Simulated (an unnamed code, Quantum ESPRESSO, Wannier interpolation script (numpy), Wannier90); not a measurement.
# Pb: intrinsic spin Hall effect, part 2 of 2

Aim: the intrinsic spin Hall conductivity of Pb and its change with filling.

Quantum ESPRESSO and Wannier90; PBEsol, plane waves, spinors with spin–orbit coupling; Wannier interpolation.

So far. Step 2 (Self-consistent run): The run, held to time reversal, converged; its Fermi energy lies at 11.06 eV on this program's zero.

## Step 7: Check of the interpolation

Level of this step: PBEsol plane-wave DFT on spinors with spin-orbit coupling, PseudoDojo norm-conserving fully relativistic potentials; Wannier interpolation (Wannier90).

Before any sum the model is held against the path.

The input, w.win:

```
(the same file with)
geninterp = true
```

Command:

```sh
$ OMP_NUM_THREADS=1 postw90.x w > geninterp.out
```

What it wrote:

```text
[excerpt: banners, tables of k-points and intermediate centres left out]
                                    SYSTEM
                                    ------
                              Lattice Vectors (Ang)
                    a_1     0.000000   2.475020   2.475020
                    a_2     2.475020   0.000000   2.475020
                    a_3     2.475020   2.475020   0.000000
                   Unit Cell Volume:      30.32258  (Ang^3)
                        Reciprocal-Space Vectors (Ang^-1)
                    b_1    -1.269320   1.269320   1.269320
                    b_2     1.269320  -1.269320   1.269320
                    b_3     1.269320   1.269320  -1.269320
 *----------------------------------------------------------------------------*
 |   Site       Fractional Coordinate          Cartesian Coordinate (Ang)     |
 +----------------------------------------------------------------------------+
 | pb   1   0.00000   0.00000   0.00000   |    0.00000   0.00000   0.00000    |
 *----------------------------------------------------------------------------*
 *-------------------------------- POSTW90 -----------------------------------*
 |  Number of Wannier Functions               :                 8             |
 |  Number of electrons per state             :                 1             |
 |  Scissor shift applied to conduction bands :             0.000             |
 |  Number of valence bands                   :       not defined             |
 |  Fermi energy (eV)                         :             0.000             |
 |  Output verbosity (1=low, 5=high)          :                 1             |
 |  Timing Level (1=low, 5=high)              :                 1             |
 |  Optimisation (0=memory, 3=speed)          :                 3             |
[... cut ...]
 |  Global interpolation k-points defined     :                 F             |
 *----------------------------------------------------------------------------*
 *----------------------------------------------------------------------------*
 *------------------------Generic Band Interpolation--------------------------*
 |  Compute Properties at given k-points      :                 T             |
 |  Calculate band gradients                  :                 F             |
 |  Write data into a single file             :                 T             |
 *----------------------------------------------------------------------------*
 *---------------------------------- K-MESH ----------------------------------*
 +----------------------------------------------------------------------------+
 |                    Distance to Nearest-Neighbour Shells                    |
 |                    ------------------------------------                    |
 |          Shell             Distance (Ang^-1)          Multiplicity         |
 |          -----             -----------------          ------------         |
 +----------------------------------------------------------------------------+
 | The b-vectors are chosen automatically                                     |
 | The following shells are used:                       1                     |
 +----------------------------------------------------------------------------+
 |                        Shell   # Nearest-Neighbours                        |
 |                        -----   --------------------                        |
 |                          1               8                                 |
 +----------------------------------------------------------------------------+
 | Completeness relation is fully satisfied [Eq. (B1), PRB 56, 12847 (1997)]  |
 +----------------------------------------------------------------------------+
 |                  b_k Vectors (Ang^-1) and Weights (Ang^2)                  |
 |                  ----------------------------------------                  |
 |            No.         b_k(x)      b_k(y)      b_k(z)        w_b           |
 |            ---        --------------------------------     --------        |
 +----------------------------------------------------------------------------+
 |                           b_k Directions (Ang^-1)                          |
 |                           -----------------------                          |
 |            No.           x           y           z                         |
 |            ---        --------------------------------                     |
 +----------------------------------------------------------------------------+
 Reading restart information from file w.chk :
 written on   at 19:47:11 ... done
 *---------------------------------------------------------------------------*
 |                      Generic Band Interpolation routines                  |
 *---------------------------------------------------------------------------*
 |                                All done.                                  |
 *---------------------------------------------------------------------------*
 All done: postw90 exiting
```

Wannier model against the run's bands. Electronic bands along the path, in eV, zero at the Fermi level; # counts the bands kept:

```
point     #1     #2     #3     #4    #5    #6
    Γ   5.20   5.20   8.54   8.54  8.54  8.54
    X  -2.95  -2.95   1.66   1.66  2.89  2.89
    U  -2.58  -2.58  -1.18  -1.18  3.17  3.17
    K  -2.58  -2.58  -1.18  -1.18  3.17  3.17
    Γ   5.20   5.20   8.54   8.54  8.54  8.54
    L  -3.82  -3.82   4.65   4.65  6.57  6.57
```

The same for DFT:

```
point     #1     #2     #3     #4    #5    #6
    Γ   5.20   5.20   8.54   8.54  8.54  8.54
    X  -3.29  -3.29   1.57   1.57  2.85  2.85
    U  -2.45  -2.45  -0.96  -0.96  3.16  3.16
    K  -2.45  -2.45  -0.96  -0.96  3.16  3.16
    Γ   5.20   5.20   8.54   8.54  8.54  8.54
    L  -4.16  -4.16   4.67   4.67  6.61  6.61
```

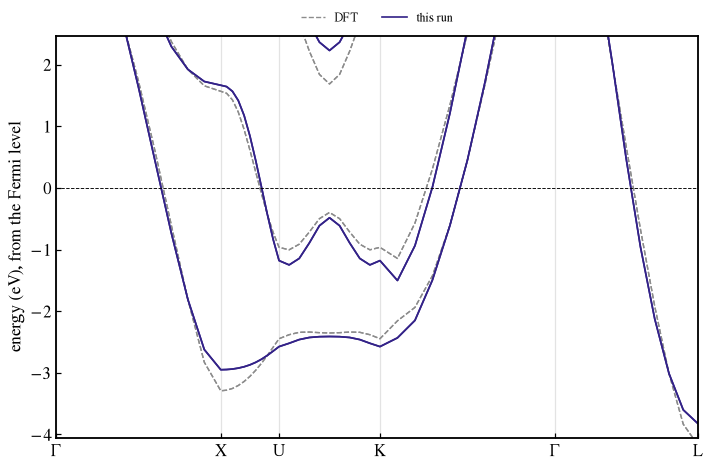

Electronic bands along the path; dashed: DFT.

Read from the output:

```
miss along the path near the Fermi energy, r.m.s.  : 0.1934 eV
miss along the path near the Fermi energy, largest : 0.3657 eV
```

## Step 8: Sums over the zone

The spin Berry curvature peaks sharply where spin–orbit coupling splits states near the Fermi energy, so the sum is repeated on finer meshes, and a temperature smooths the occupation step.

A script takes Wannier90's subspace and gauge as they are, with no iterations of its own, and reads the exact spin matrices. Pairs of states closer than 0.02 eV are damped in the spin and orbital sums (the key broadening serves the optics alone). Meshes are rounded to multiples of the Wannier mesh, and the results are averaged over the point group, which imposes its zeros and equalities. 

The input, berry.in:

```
seed = w
model = wannier90
reduce_mesh = true
fermi_energy = 11.05891
temperature = 100
threads = 2
electrons = 4
meshes = 35 35 35  75 75 75  110 110 110
outer_window = -0.67 22.48
frozen_window = -0.67 12.8
broadening = 0.1
```

Command:

```sh
$ python berry.py berry.in
```

What it wrote:

```text
Wannier interpolation of Berry-phase quantities

 bands 14, functions 8, k-points 125 (5 5 5), neighbours 8
 states in the outer window: 10 to 12; frozen: 2 to 6
 subspace: Omega_I = 13.3680 A^2 [...]; least singular value of the projections 5.93e-01; [...]; share on the trial orbitals 0.9785
 total spread 19.7880 A^2
   n      centre (A)                     spread (A^2)
   1    0.0000    0.0000    0.0000     1.6425
   2    0.0000    0.0000    0.0000     1.6425
   3    0.0000    0.0000    0.0000     2.7505
   4    0.0000    0.0000    0.0000     2.7505
   5    0.0000    0.0000    0.0000     2.7505
   6    0.0000    0.0000    0.0000     2.7505
[...]
sums are averaged over 96 operations of the point group (48 with time reversal)
 Fermi level of the model for 4 electrons at 100 K: 11.0584 eV (-1 meV from the typed one)
 model ready after 1 s

 anomalous Hall conductivity at the Fermi level (S/cm)
   mesh            T = 0: yz          zx          xy    |  T: yz          zx          xy       seconds   points summed
   35   35   35          0.0         0.0         0.0  |         0.0         0.0         0.0       2.3     42875
   75   75   75          0.0         0.0         0.0  |         0.0         0.0         0.0       0.9     15000
  110  110  110          0.0         0.0         0.0  |         0.0         0.0         0.0       2.2     41000
 mesh 35 35 35: spin Hall z:xy x:yz y:zx      35.4      35.4      35.4; orbital    1690.3    1690.3    1690.3; Nernst   0.000   0.000   0.000
 mesh 75 75 75: spin Hall z:xy x:yz y:zx      35.0      35.0      35.0; orbital    1687.8    1687.8    1687.8; Nernst   0.000   0.000   0.000
 mesh 110 110 110: spin Hall z:xy x:yz y:zx      35.0      35.0      35.0; orbital    1688.9    1688.9    1688.9; Nernst   0.000   0.000   0.000
 largest part removed by the averaging on the shifted mesh 35 35 35 (noise of model and mesh): ahc 0, shc 1, ohc 3

 at the Fermi level, T = 100 K: states below 4.000, density of states 0.479 /eV a cell
[...]
plasma energies xx yy zz (eV):    9.016    9.016    9.016
[...]
spin Hall conductivity ((hbar/e) S/cm); rows current, columns field
   x         0.0        0.0        0.0
             0.0        0.0       35.0
             0.0      -35.0        0.0
   y         0.0        0.0      -35.0
             0.0        0.0        0.0
            35.0        0.0        0.0
   z         0.0       35.0        0.0
           -35.0        0.0        0.0
             0.0        0.0        0.0
 orbital (atom-centred) Hall conductivity ((hbar/e) S/cm); rows current, columns field
   x         0.0        0.0        0.0
             0.0        0.0     1688.9
             0.0    -1688.9        0.0
   y         0.0        0.0    -1688.9
             0.0        0.0        0.0
          1688.9        0.0        0.0
   z         0.0     1688.9        0.0
         -1688.9        0.0        0.0
             0.0        0.0        0.0
[...]
done after 6 s
```

Elapsed: 6.3 s, on 2 threads; peak memory 0.09 GiB.

The model misses the run's bands near the Fermi energy by more than 50 meV r.m.s. or 400 meV, so its sums are not taken as properties.

Read from the output:

```
least singular value of the projections            : 0.5930
miss along the path near the Fermi energy, r.m.s.  : 0.1934 eV
miss along the path near the Fermi energy, largest : 0.3657 eV
```

## Step 9: Spin Hall conductivity by postw90

postw90 gives one component by its own formula, as a check of size and sign.

The input, w.win:

```
(the same file with)
berry = true
berry_task = shc
shc_method = qiao
berry_kmesh = 45 45 45
shc_alpha = 1
shc_beta = 2
shc_gamma = 3
kubo_adpt_smr = false
kubo_smr_fixed_en_width = 0.1
fermi_energy_min = 10.0589
fermi_energy_max = 12.0589
fermi_energy_step = 0.1
```

Command:

```sh
$ OMP_NUM_THREADS=1 mpirun -n 2 postw90.x w > shc.out
```

What it wrote:

```text
[excerpt: banners, tables of k-points and intermediate centres left out]
                                    SYSTEM
                                    ------
                              Lattice Vectors (Ang)
                    a_1     0.000000   2.475020   2.475020
                    a_2     2.475020   0.000000   2.475020
                    a_3     2.475020   2.475020   0.000000
                   Unit Cell Volume:      30.32258  (Ang^3)
                        Reciprocal-Space Vectors (Ang^-1)
                    b_1    -1.269320   1.269320   1.269320
                    b_2     1.269320  -1.269320   1.269320
                    b_3     1.269320   1.269320  -1.269320
 *----------------------------------------------------------------------------*
 |   Site       Fractional Coordinate          Cartesian Coordinate (Ang)     |
 +----------------------------------------------------------------------------+
 | pb   1   0.00000   0.00000   0.00000   |    0.00000   0.00000   0.00000    |
 *----------------------------------------------------------------------------*
 *-------------------------------- POSTW90 -----------------------------------*
 |  Number of Wannier Functions               :                 8             |
 |  Number of electrons per state             :                 1             |
 |  Scissor shift applied to conduction bands :             0.000             |
 |  Number of valence bands                   :       not defined             |
 |  Fermi energy     :      21 steps from   10.059 to   12.059 eV             |
 |  Output verbosity (1=low, 5=high)          :                 1             |
 |  Timing Level (1=low, 5=high)              :                 1             |
 |  Optimisation (0=memory, 3=speed)          :                 3             |
[... cut ...]
 +----------------------------------------------------------------------------+
 | Completeness relation is fully satisfied [Eq. (B1), PRB 56, 12847 (1997)]  |
 +----------------------------------------------------------------------------+
 |                  b_k Vectors (Ang^-1) and Weights (Ang^2)                  |
 |                  ----------------------------------------                  |
 |            No.         b_k(x)      b_k(y)      b_k(z)        w_b           |
 |            ---        --------------------------------     --------        |
 +----------------------------------------------------------------------------+
 |                           b_k Directions (Ang^-1)                          |
 |                           -----------------------                          |
 |            No.           x           y           z                         |
 |            ---        --------------------------------                     |
 +----------------------------------------------------------------------------+
 Reading restart information from file w.chk :
 written on   at 19:47:11 ... done
 Reading overlaps from w.mmn in get_AA_R
 Reading spin matrices from w.spn in get_SS_R : Created
 Reading spin matrices from w.spn in get_SHC_R : Created
 Reading overlaps from w.mmn in get_SHC_R
 Properties calculated in module  b e r r y
   * Spin Hall Conductivity
     Qiao's SHC (Phys.Rev.B 98.214402)
     Fermi energy scan
 Calculation started
 Interpolation grid: 45 45 45
 Using fixed smearing
       fixed smearing width    0.100 eV
 Output data files related to Spin Hall conductivity:
   * w-shc-fermiscan.dat
 All done: postw90 exiting
```

T = 0 K, mesh [45, 45, 45]. Table of spin Hall conductivity, z:xy by shift of the Fermi energy, zero at the Fermi energy typed for the model:

```csv
shift of the Fermi energy (eV),"spin Hall conductivity, z:xy ((hbar/e) S/cm)"
-1.000,-340
-0.900,-301
-0.800,-258
-0.700,-210
-0.600,-161
-0.500,-128
-0.400,-102
-0.300,-81.2
-0.200,-68.1
-0.100,-54.8
0.000,-46.7
0.100,-39.1
0.200,-33.9
0.300,-31.1
0.400,-26.6
0.500,-26.1
0.600,-25.7
0.700,-24.4
0.800,-25.5
0.900,-25.5
1.000,-25.8
```

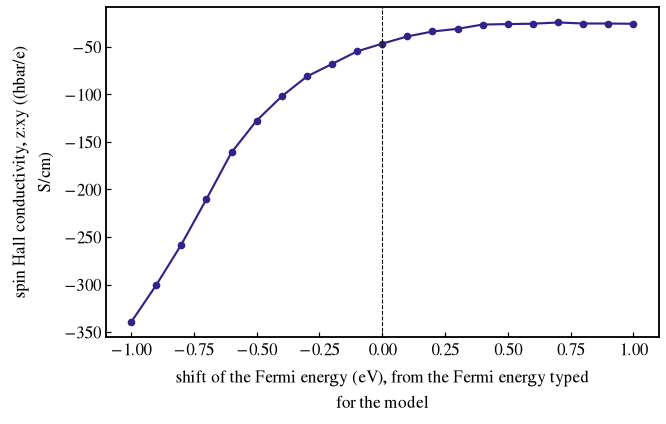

Spin Hall conductivity, z:xy against shift of the Fermi energy.

The scan is centred on the Fermi energy typed for the model. At zero temperature and on this coarse mesh it is a rough check.

## Step 10: Outcome

```yaml
hall_conductivities: none obtained
```

No Hall value is taken from this chain: the model missed its limits, as told above.

[Logs and program files are shortened in this print: banners, set-up blocks, solver, clock and traceback lines can be left out without a mark of their own.]

[Logs are printed without paths, hosts, clocks, repeated set-up lines and the standing remarks that a program may print on its own settings, such as how far it seeks lower states.]

[Hosts, paths, dates, database ids (printed as entryN), source tags and the programs' standing remarks are cut or masked in the printed files.]

[Where a cell is said to come from a database of computed structures, the database is the Materials Project.]

[Lattice constants of own cells that a recipe calls measured were typed without a cited source.]

[This study's Quantum ESPRESSO runs used version 7.5.]
